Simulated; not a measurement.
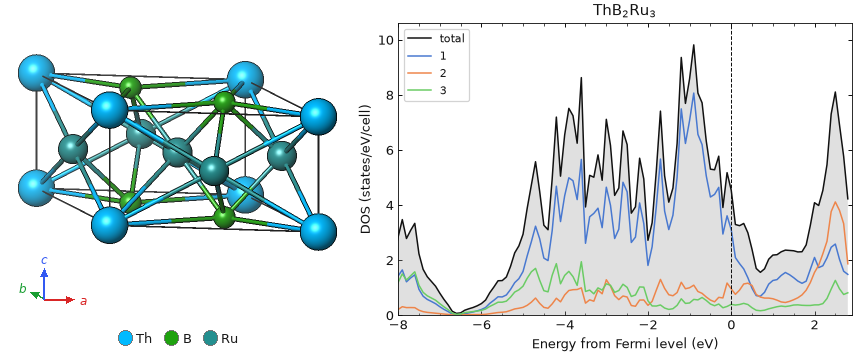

Density of states, beside the structure. Energies are counted from the Fermi level. The partial curves are projected on Löwdin-orthogonalised atomic shells.

Structure: ThB₂Ru₃, space group P6/mmm (No. 191), 6 atoms in the cell, ThB2Ru3 type.

Level of theory: DFT PBE+U by linear response, scalar-relativistic, plane waves, PAW, no spin polarisation, 6×6×8 k mesh.

> The numbered curves are projections. Which is which? The candidates: B, Ru, Th.

1 is Ru; 2 is Th; 3 is B.

> Metal or insulator, and how many states lie at the Fermi level?

It is a metal. The density of states at the Fermi level is about 4 per eV and cell (mean within 0.25 eV), or 0.67 per atom.

Spin-orbit coupling is left out, which matters for Th.

The run behind this (6 atoms in its input) needed 21 s (wall time) on 8 threads of Arm Neoverse V2, with a peak memory of 0.9 GiB. The host was shared, so the time is rough. The program was a development build.
